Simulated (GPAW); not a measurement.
## Cost against accuracy in the optics of InAs

Settings are changed, step by step, from a base run on InAs. The cell comes from an older database entry, whose edges can differ from later determinations, mostly by under a per cent.

Program: GPAW 26.7.0. Level of theory: DFT, PBE, plane-wave PAW (GPAW data sets), scalar-relativistic, RPA, optical limit. Results are calculated unless marked as measured.

The database entry behind the starting cell differs from later determinations by our own check (about 0.4 % short), so it need not match the best structure at ambient conditions.

### Step 1. Starting point

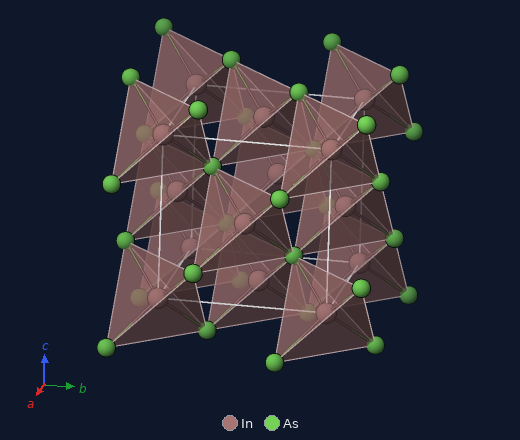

The cell as given, slightly off an axis (indium brown, arsenic green). This picture shows the conventional cell, with its axes. Some periodic images of atoms are drawn too.

Structure file:

```xyz
2
Lattice="0.0000 3.0180 3.0180 3.0180 0.0000 3.0180 3.0180 3.0180 0.0000" Properties=species:S:1:pos:R:3 pbc="T T T"
In    0.0000    0.0000    0.0000
As    4.5270    4.5270    4.5270
```

### Step 2. Dielectric function, RPA

Transitions between filled and empty bands, summed over the zone, give the optical response, so mesh, band count and broadening shape it.

The induced potential is part of this response.

The input, df.py:

```python
from gpaw.response.df import DielectricFunction

df = DielectricFunction('full.gpw', frequencies={'type': 'nonlinear', 'domega0': 0.03, 'omega2': 8},
                        ecut=50,
                        eta=0.15,
                        nbands=36,
                        rate=0.1,
                        txt='df.txt')
for direction in ['x']:
    df.get_dielectric_function(xc='RPA', direction=direction, filename=f'df_{direction}.csv')
```

Started as:

```sh
$ OMP_NUM_THREADS=1 python df.py
```

The log of the run:

```text
Using integrator: PointIntegrator
NonLinearFrequencyDescriptor(from 0.000 to 47.973 eV, 460 points)
Nonperiodic BCs:  [False False False]
Using integrator: PointIntegrator
NonLinearFrequencyDescriptor(from 0.000 to 47.973 eV, 460 points)
Nonperiodic BCs:  [False False False]
Using integrator: PointIntegrator

Calculating chi0 body with:
    Ground state adapter containing:
    Number of spins: 1
    Number of kpoints: 1000
    Number of irreducible kpoints: 47
    Number of completely occupied states: 6
    Number of partially occupied states: 10

[...]
Integral kind: spectral function wings

Calculating drude chi0 with:
    Number of frequency points:460
    Plasma frequency decay rate: 0.1 eV

    Ground state adapter containing:
    Number of spins: 1
    Number of kpoints: 1000
    Number of irreducible kpoints: 47
    Number of completely occupied states: 6
    Number of partially occupied states: 10

Symmetries of q_c:
    Direct symmetries (Uq -> q): 24
    Indirect symmetries (TUq -> q): 24
In total 48 allowed symmetries.

47 groups of equivalent kpoints. 95.3% reduction.

Integral kind: intraband
Plasma frequency:
[[0.33-0.j 0.  -0.j 0.  +0.j]
 [0.  -0.j 0.33-0.j 0.  +0.j]
 [0.  +0.j 0.  +0.j 0.33-0.j]]
```

Run time: 11 s. Hardware: 1 thread of Arm Neoverse V2, shared host; peak memory 0.29 GiB.

The Im ε, E ∥ x has structure finer than the step of the table below, so its rows give means over 1 eV, whole bins alone (the curve runs from 0.305 to 14.0 eV). Peaks (eV: height): 1.1: 7.68, 1.9: 12.9, 2.9: 10.2, 4.0: 18.3, 4.9: 13.2.

Sum at mesh points, not converged in k. The Im ε, E ∥ x by photon energy; means over each step:

| photon energy (eV) | Im ε, E ∥ x |
| --- | --- |
| 1 | 4.28 |
| 2 | 9.49 |
| 3 | 8.63 |
| 4 | 13.1 |
| 5 | 9.74 |
| 6 | 5.88 |
| 7 | 3.70 |
| 8 | 2.33 |
| 9 | 1.68 |
| 10 | 1.11 |
| 11 | 0.759 |
| 12 | 0.518 |
| 13 | 0.440 |

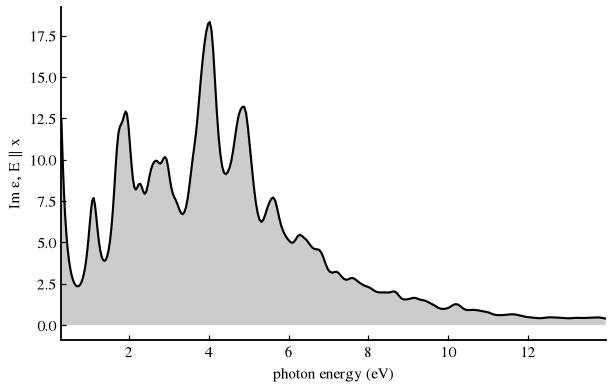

Im ε, E ∥ x, plotted against photon energy.

### Step 3. Scissors of 0.4 eV

The gap is opened by hand; the transitions move up and the static response falls.

df.py: that of step 2 with these lines changed.

```diff
@@ -7,2 +7,3 @@
                         rate=0.1,
+                        eshift=0.4,
                         txt='df.txt')
```

Started as:

```sh
$ OMP_NUM_THREADS=1 python df.py
```

The log of the run:

```text
Using integrator: PointIntegrator
NonLinearFrequencyDescriptor(from 0.000 to 47.973 eV, 460 points)
Nonperiodic BCs:  [False False False]

--- standard output ---
[traceback left out]
AssertionError: A rigid energy shift cannot be applied to the conduction bands if there is no band gap
```

Run time: 0.94 s. Hardware: 1 thread; peak memory 0.12 GiB.

The run ended with an error.

The program's message: “AssertionError: A rigid energy shift cannot be applied to the conduction bands if there is no band gap”

### Step 4. Scissors of 0.8 eV

df.py: that of step 3 with these lines changed.

```diff
@@ -7,3 +7,3 @@
                         rate=0.1,
-                        eshift=0.4,
+                        eshift=0.8,
                         txt='df.txt')
```

Started as:

```sh
$ OMP_NUM_THREADS=1 python df.py
```

The log of the run:

```text
Using integrator: PointIntegrator
NonLinearFrequencyDescriptor(from 0.000 to 47.973 eV, 460 points)
Nonperiodic BCs:  [False False False]

--- standard output ---
[traceback left out]
AssertionError: A rigid energy shift cannot be applied to the conduction bands if there is no band gap
```

Run time: 0.93 s. Hardware: 1 thread; peak memory 0.12 GiB.

The run ended with an error.

The program's message: “AssertionError: A rigid energy shift cannot be applied to the conduction bands if there is no band gap”

### Step 5. Scissors of 1.2 eV

A scissors shift moves all empty bands up rigidly, as a cheap stand-in for the quasiparticle correction.

df.py: that of step 4 with these lines changed.

```diff
@@ -7,3 +7,3 @@
                         rate=0.1,
-                        eshift=0.8,
+                        eshift=1.2,
                         txt='df.txt')
```

Started as:

```sh
$ OMP_NUM_THREADS=1 python df.py
```

The log of the run:

```text
Using integrator: PointIntegrator
NonLinearFrequencyDescriptor(from 0.000 to 47.973 eV, 460 points)
Nonperiodic BCs:  [False False False]

--- standard output ---
[traceback left out]
AssertionError: A rigid energy shift cannot be applied to the conduction bands if there is no band gap
```

Run time: 0.93 s. Hardware: 1 thread; peak memory 0.12 GiB.

The run ended with an error.

The program's message: “AssertionError: A rigid energy shift cannot be applied to the conduction bands if there is no band gap”

### Step 6. Scissors of 1.6 eV

df.py: that of step 5 with these lines changed.

```diff
@@ -7,3 +7,3 @@
                         rate=0.1,
-                        eshift=1.2,
+                        eshift=1.6,
                         txt='df.txt')
```

Started as:

```sh
$ OMP_NUM_THREADS=1 python df.py
```

The log of the run:

```text
Using integrator: PointIntegrator
NonLinearFrequencyDescriptor(from 0.000 to 47.973 eV, 460 points)
Nonperiodic BCs:  [False False False]

--- standard output ---
[traceback left out]
AssertionError: A rigid energy shift cannot be applied to the conduction bands if there is no band gap
```

The job ended after 0.93 s (1 thread; peak memory 0.12 GiB).

The run ended with an error.

The program's message: “AssertionError: A rigid energy shift cannot be applied to the conduction bands if there is no band gap”

### Step 7. Scissors of 2 eV

df.py: that of step 6 with these lines changed.

```diff
@@ -7,3 +7,3 @@
                         rate=0.1,
-                        eshift=1.6,
+                        eshift=2.0,
                         txt='df.txt')
```

Started as:

```sh
$ OMP_NUM_THREADS=1 python df.py
```

The log of the run:

```text
Using integrator: PointIntegrator
NonLinearFrequencyDescriptor(from 0.000 to 47.973 eV, 460 points)
Nonperiodic BCs:  [False False False]

--- standard output ---
[traceback left out]
AssertionError: A rigid energy shift cannot be applied to the conduction bands if there is no band gap
```

It took 1.1 s on 1 thread; peak memory 0.12 GiB.

The run ended with an error.

The program's message: “AssertionError: A rigid energy shift cannot be applied to the conduction bands if there is no band gap”

### Step 8. Results

**Reading.** The carriers' damping of 0.1 eV is typed, not computed; it shapes the response at the lowest energies. Spin-orbit coupling is left out although heavy atoms are present. GPAW's carrier term has the form −ωp²/(ω + i·rate)², which damps like twice the rate and fails at low energy, so the curves leave the lowest energies out. In the base run the sum runs over mesh points 0.18 Å⁻¹ apart with no interpolation, so peaks are partly noise of the mesh, and the Drude plasma energy, a sum over the Fermi surface, isn't converged. Besides steps told in other documents, this task had 5 steps that the program refused or didn't finish; those not told in a step above aren't shown.

[Machine, clock and banner lines and Python warnings are left out of the logs.]

[Logs are printed without paths, hosts, clocks, repeated set-up lines and the standing remarks that a program may print on its own settings, such as how far it seeks lower states.]

[Hosts, paths, dates, database ids (printed as entryN), source tags and the programs' standing remarks are cut or masked in the printed files.]
